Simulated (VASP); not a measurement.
# Electron bands of LaSb, by element

LaSb (space group Fm3̄m, No. 225); a = 6.409 Å. Computed with LDA in VASP (a plane-wave cutoff of 350 eV and 6 × 6 × 6 k-points). The size of the dots shows how much of each state lies on each element, as shares of the weight projected on atoms.

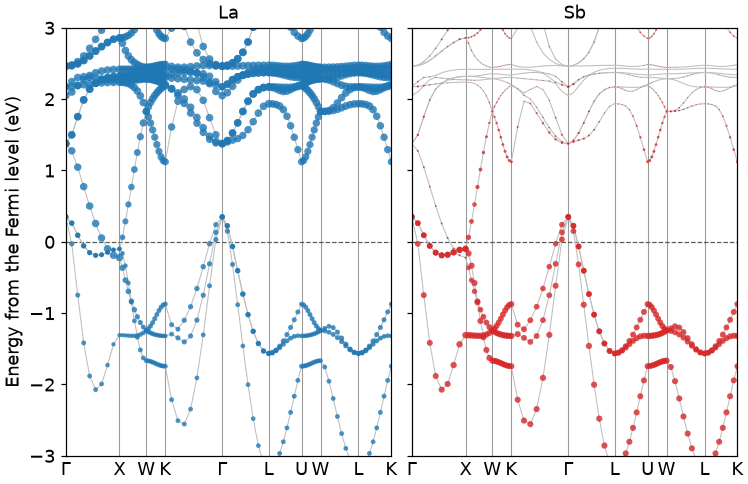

Within 0.3 eV of the Fermi level the states on these lines have 50 % of their weight on Sb and 50 % on La. Spin–orbit coupling is left out; with Sb in the crystal it would split and shift some of these bands, gaps included.

The run (VASP, SCF and bands, LDA, LaSb, 2 atoms, k-mesh 6×6×6, cutoff 350 eV) took 15 s on 4 MPI ranks of AMD EPYC 9R14 (Zen 4), shared host.
